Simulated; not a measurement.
**LuTi$_{2}$Ga$_{4}$: single-point calculation**

LuTi$_{2}$Ga$_{4}$ (7 atoms in the cell), computed with DFT PBEsol, scalar-relativistic, plane waves, PAW, no spin polarisation.

The structure derives from a Materials Project entry.

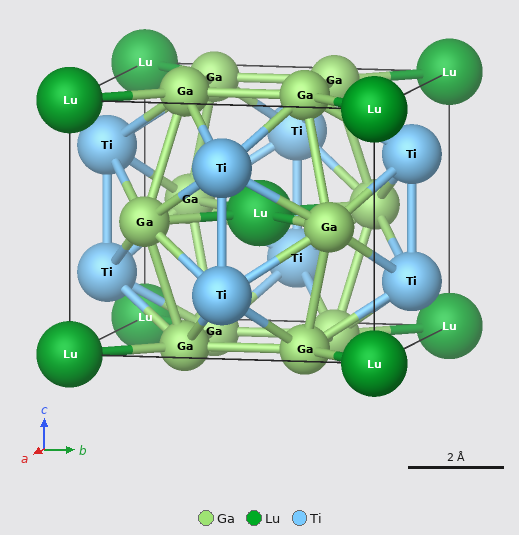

Figure 1. The input geometry (ball-and-stick view of the cell 2 times as large as that of the calculation, set on its symmetry axes, seen slightly off an axis). An atom can appear more than once, as a periodic image.

## Input
```yaml
crystal:
  lattice:
    - [-3.33563503, 3.33563503, 2.72258201]
    - [3.33563503, -3.33563503, 2.72258201]
    - [3.33563503, 3.33563503, -2.72258201]
  atoms:
    - { symbol: Ga, position: [0.30277709, 0.30277709, 0.60555418] }
    - { symbol: Ga, position: [0.69722291, 0.69722291, 0.39444582] }
    - { symbol: Ga, position: [0.30277709, 0.69722291, 0.0] }
    - { symbol: Ga, position: [0.69722291, 0.30277709, 0.0] }
    - { symbol: Lu, position: [0.0, 0.0, 0.0] }
    - { symbol: Ti, position: [0.75, 0.25, 0.5] }
    - { symbol: Ti, position: [0.25, 0.75, 0.5] }
basis:
  ecutwfc: 420
kpoints:
  mp_grid: { grid: [4, 4, 4] }
hamiltonian:
  xc: pbesol
scf:
  occupations: { method: gaussian, width: 0.1 }
output:
  forces: true
  stress: true
  eigenvalues: true
```

Machine: 8 threads of Arm Neoverse V1, 24 GiB of memory available, shared host.

Launched with:
```bash
dft run input.yaml --threads 8 --pin off --max-ram 14336MiB --backend cpu --events-out ev --progress --plain --runs-dir out
```

## Output
```
Engine: dft, aarch64-unknown-linux-gnu
Pseudopotentials: kind: paw
Pseudopotential: Ga, paw, valence charge 13, recommended cutoff 420 eV (normal), Ga.paw
Pseudopotential: Lu, paw, valence charge 25, recommended cutoff 420 eV (normal), Lu.paw
Pseudopotential: Ti, paw, valence charge 12, recommended cutoff 420 eV (normal), Ti.paw
Functional definition: PBEsol
  exchange = pbesol_x
  correlation = pbesol_c
Crystal: 7 atoms, lattice volume = 121.171 Å³
Basis set: ecut = 420 eV, 2369 PW (Γ), exchange–correlation on 80×80×80 points (8 copies of the dense FFT grid, shifted against one another)
Bands: 61, of which v1, the nominal top of the filled ones, is band 51 counted from 1 (50 counted from 0)
Symmetry: 16 space group operations
Space group: I4/mmm (ITA 139), of the structure as read, at distance tolerance 4.9e-5 Å
k-points: 13 of 64
Non-local potential: Ga, projectors of the file, l = 0: 2, l = 1: 2, l = 2: 3, l = 3: 1
Non-local potential: Lu, projectors of the file, l = 0: 3, l = 1: 2, l = 2: 2, l = 3: 3
Non-local potential: Ti, projectors of the file, l = 0: 3, l = 1: 2, l = 2: 3, l = 3: 1
PAW form: soft (Blöchl's): semilocal exchange-correlation on the pseudo side does not see the compensation charge
PAW frozen core: Ga, regenerated for the run's functional, and the local potential with it (the file was generated under x = pbe(κ = 0.804, μ = 0.2195149727645171), c = pbe(β = 0.06672455060314922))
PAW frozen core: Lu, regenerated for the run's functional, and the local potential with it (the file was generated under x = pbe(κ = 0.804, μ = 0.2195149727645171), c = pbe(β = 0.06672455060314922))
PAW frozen core: Ti, regenerated for the run's functional, and the local potential with it (the file was generated under x = pbe(κ = 0.804, μ = 0.2195149727645171), c = pbe(β = 0.06672455060314922))
PAW one-centre angular grid: Ga, 590 points (default); XC on 64 Gauss nodes
PAW one-centre angular grid: Lu, 590 points (default); XC on 64 Gauss nodes
PAW one-centre angular grid: Ti, 590 points (default); XC on 64 Gauss nodes
Initial density: superposition of atomic densities (neutral atoms: chi_scale 0, normalization atom), corrected by the library's trained network
Initial wavefunctions: pseudopotential atomic-orbital guess
Functional: x = pbesol(κ = 0.804, μ = 0.12345679012345678), c = pbesol(β = 0.046)
SCF iter   1: F=—  HF=-34536.059467 eV  |F-HF|=—  |Δ(HF+E_count)|=         —  Δρ=6.43e-3  dr2=6.41e-2  ethr=1.77e-3  ⟨swp⟩=7.0  Hψ=3647  notcnv=0
preconditioner: auto → Kerker (q_TF=auto, 2.647 Å⁻¹)  [metal: Δε(μ)=0.024 eV  Ē_g=12.800 eV  σ=0.100 eV  W_gap=0.14  n_scr=34 (ndim 8)  ℏωp=30.7 eV  f_vac=0.000  D(μ)=5.75/eV (n_scr^D=46)]
SCF iter   2: F=—  HF=-34536.052169 eV  |F-HF|=—  |Δ(HF+E_count)|=   7.30e-3  Δρ=2.93e-3  dr2=1.52e-2  ethr=6.35e-5  ⟨swp⟩=2.5  Hψ=1547  notcnv=0  defer=5
SCF iter   3: F=—  HF=-34536.050798 eV  |F-HF|=—  |Δ(HF+E_count)|=   1.37e-3  Δρ=1.07e-3  dr2=1.01e-3  ethr=1.51e-5  ⟨swp⟩=2.1  Hψ=1169  notcnv=0  defer=5
SCF iter   4: F=—  HF=-34536.050318 eV  |F-HF|=—  |Δ(HF+E_count)|=   4.81e-4  Δρ=4.62e-4  dr2=2.88e-4  ethr=1.00e-6  ⟨swp⟩=3.0  Hψ=1614  notcnv=0  defer=5
SCF iter   5: F=—  HF=-34536.050248 eV  |F-HF|=—  |Δ(HF+E_count)|=   6.97e-5  Δρ=2.53e-4  dr2=7.21e-5  ethr=2.85e-7  ⟨swp⟩=2.8  Hψ=1515  notcnv=0  defer=5
SCF iter   6: F=—  HF=-34536.050245 eV  |F-HF|=—  |Δ(HF+E_count)|=   3.54e-6  Δρ=9.62e-5  dr2=1.50e-5  ethr=7.14e-8  ⟨swp⟩=2.3  Hψ=1382  notcnv=0  defer=5
SCF iter   7: F=—  HF=-34536.050242 eV  |F-HF|=—  |Δ(HF+E_count)|=   2.31e-6  Δρ=2.50e-5  dr2=6.05e-7  ethr=1.48e-8  ⟨swp⟩=2.0  Hψ=1389  notcnv=0  defer=5
SCF iter   8: F=-34536.050242 eV  HF=-34536.050242 eV  |F-HF|=2.66e-9  |Δ(HF+E_count)|=   1.16e-7  Δρ=5.18e-6  dr2=2.61e-8  ethr=9.90e-11  ⟨swp⟩=12.0  Hψ=5055  notcnv=0
SCF 1 converged in 8 iterations: F = -34536.050242 eV  dr2 = 2.61e-8
  greatest PAW one-centre occupation: 0.999 electrons in one spin orbital (limit 2), on the Ti atom at site 6 (counted from 0), in its partial waves of l = 0
```

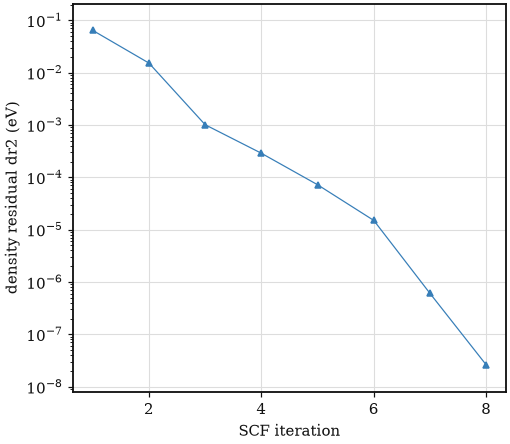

Figure 2. Convergence of the self-consistent field: density residual dr2 against the SCF iteration. The residual falls at every step.

```
SCF converged after 8 iterations
Free energy (F): -34536.050242 eV
Harris-Foulkes:  -34536.050242 eV  (|F-HF|=2.66e-9)
Internal energy: -34536.022188 eV  (E = F + TS)
E sigma→0 (E₀):  -34536.036215 eV
Entropy (-TS):   -0.028055 eV (-4.008 meV/atom)
Fermi energy:    13.174972 eV
--- Per-component energies (eV) ---
  E_band       = -281.724064
  E_kinetic    = 1432.582514
  E_local      = -14837.187645  (includes V_loc(G=0)·N_el)
  E_nonlocal   = 2295.381491
  E_hartree    = 6594.158122
  E_xc         = -689.875240
  E_vxc        = -740.513132  (∫ρ·V_xc dr)
  E_paw        = -17088.854758  (= ΣΔE_a)
  E_vpaw       = -1620.310370  (= ΣTr[D̂ρ^β])
  E_aug_tail   = -0.000228  (compensation charges beyond the density's cutoff)
  E_ewald      = -12247.149291
  E_core_change = 4.922848  (= ΣΔE_core)
  E_smearing   = -0.028055  (= −TS)
  E_closure    = -0.000000  (closes the sum)
  Σ components = -34536.050242   (vs F -34536.050242, Δ=0.00e0)
--- Forces (eV/Å), atoms counted from 1 ---
  atom   1  Ga    -0.03346060    -0.03346060     0.00000000
  atom   2  Ga     0.03346060     0.03346060     0.00000000
  atom   3  Ga     0.03346060    -0.03346060     0.00000000
  atom   4  Ga    -0.03346060     0.03346060     0.00000000
  atom   5  Lu     0.00000000     0.00000000     0.00000000
  atom   6  Ti     0.00000000     0.00000000     0.00000000
  atom   7  Ti     0.00000000     0.00000000     0.00000000
  max |Σ_I F_I| component: 3.47e-17 eV/Å
--- Stress (GPa, compression-positive) ---
       -3.053403       0.000000       0.000000
        0.000000      -3.053403       0.000000
        0.000000       0.000000      -3.250339
  P = ⅓ Tr σ = -3.1190 GPa (-31.190 kbar)
--- Band table (eV; the first three rows and the last of 13) ---
  k-point 0: bands = ["-43.2594", "-43.1724", "-42.7629", "-19.8289", "-19.6983", "-19.6983", "-19.6194", "-19.6194", "-19.1866", "-13.5431", "-13.4337", "-13.4337", "-1.4884", "-1.4478", "-1.4333", "-1.4232", "-1.3776", "-1.3776", "-1.3670", "-1.3163", "-1.3163", "-1.2936", "-1.2748", "-1.2748", "-1.2576", "-1.2014", "-1.1967", "-1.1967", "-1.1625", "-1.1127", "-1.1127", "-1.0460", "3.0359", "7.2314", "8.1580", "8.1580", "8.4187", "8.4368", "8.4437", "8.4659", "8.4659", "8.7021", "8.7021", "10.5021", "10.8934", "10.8934", "11.6269", "11.6269", "11.7425", "12.3832", "12.9825", "13.0105", "14.4714", "14.4942", "15.6857", "15.7605", "15.7605", "15.8040", "15.8040", "16.7195", "16.9024"]
  k-point 1: bands = ["-43.2593", "-43.1724", "-42.7630", "-19.8295", "-19.7003", "-19.6980", "-19.6195", "-19.6190", "-19.1867", "-13.5431", "-13.4360", "-13.4338", "-1.4751", "-1.4403", "-1.4248", "-1.4034", "-1.3908", "-1.3732", "-1.3648", "-1.3336", "-1.3161", "-1.2863", "-1.2725", "-1.2641", "-1.2565", "-1.2145", "-1.1905", "-1.1868", "-1.1690", "-1.1277", "-1.1172", "-1.0594", "3.4757", "6.3230", "8.2246", "8.2839", "8.4169", "8.4315", "8.4451", "8.4565", "8.4691", "8.6014", "8.7869", "10.3624", "10.7849", "10.9842", "11.3134", "11.8539", "11.9026", "12.4412", "12.8288", "13.1331", "14.4429", "14.6919", "15.6473", "15.6799", "15.7359", "15.7728", "16.0080", "16.7740", "16.9632"]
  k-point 2: bands = ["-43.2593", "-43.1724", "-42.7630", "-19.8301", "-19.7023", "-19.6978", "-19.6196", "-19.6186", "-19.1867", "-13.5431", "-13.4383", "-13.4339", "-1.4615", "-1.4343", "-1.4265", "-1.3972", "-1.3731", "-1.3676", "-1.3610", "-1.3553", "-1.3176", "-1.2713", "-1.2704", "-1.2640", "-1.2232", "-1.2225", "-1.2148", "-1.1820", "-1.1818", "-1.1372", "-1.1209", "-1.0749", "4.4047", "5.0703", "8.2758", "8.4134", "8.4137", "8.4281", "8.4468", "8.4605", "8.4704", "8.4718", "8.9306", "9.9739", "10.9267", "11.0793", "11.2087", "11.2197", "12.2260", "12.4010", "12.8116", "13.3082", "14.3976", "15.0087", "15.6065", "15.7826", "16.2615", "16.3576", "16.5311", "16.9230", "17.0710"]
  k-point 12: bands = ["-43.2592", "-43.1724", "-42.7630", "-19.8310", "-19.7024", "-19.7024", "-19.6186", "-19.6186", "-19.1869", "-13.5438", "-13.4369", "-13.4369", "-1.4739", "-1.4422", "-1.4310", "-1.4310", "-1.3676", "-1.3676", "-1.3636", "-1.3046", "-1.2854", "-1.2594", "-1.2594", "-1.2396", "-1.2330", "-1.2330", "-1.2217", "-1.2217", "-1.2040", "-1.1475", "-1.0831", "-1.0594", "5.7457", "5.9932", "5.9932", "8.2207", "8.3971", "8.4126", "8.4126", "8.4151", "8.4458", "8.4826", "8.4826", "9.2622", "9.6246", "11.3806", "11.3806", "11.8780", "12.0246", "12.8450", "13.0604", "14.4357", "14.5425", "14.5425", "14.5995", "15.5902", "15.5902", "16.5450", "16.7813", "16.7813", "17.2253"]
```

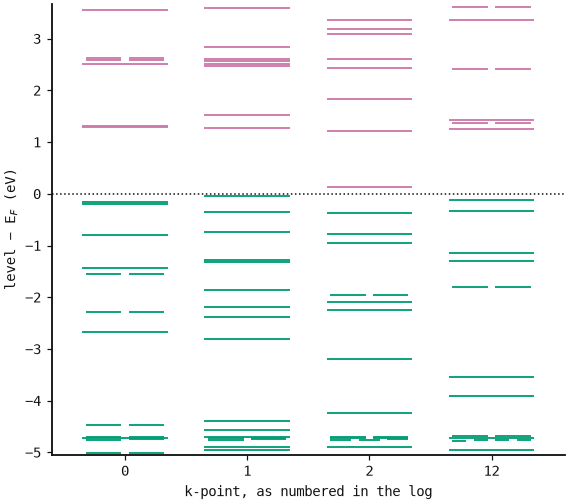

Figure 3. Kohn–Sham levels near the Fermi level (dotted) at the few k-points that the log prints; levels within 0.02 eV of each other stand side by side. The system is metallic on the full mesh.

## Summary

| quantity | value |
| --- | --- |
| outcome | converged |
| space group (tolerance 0.01 Å) | I4/mmm (139) |
| electrons treated | 101 |
| free energy | −34536.0502 eV |
| Fermi energy | 13.175 eV |
| gap on the k-point mesh | none (metallic) |
| pressure | −3.12 GPa |
| largest force (length of the vector) | 0.047 eV/Å |
| wall time | 1.5 s (CPU time 9.4 s) |
| peak memory | 0.72 GiB |
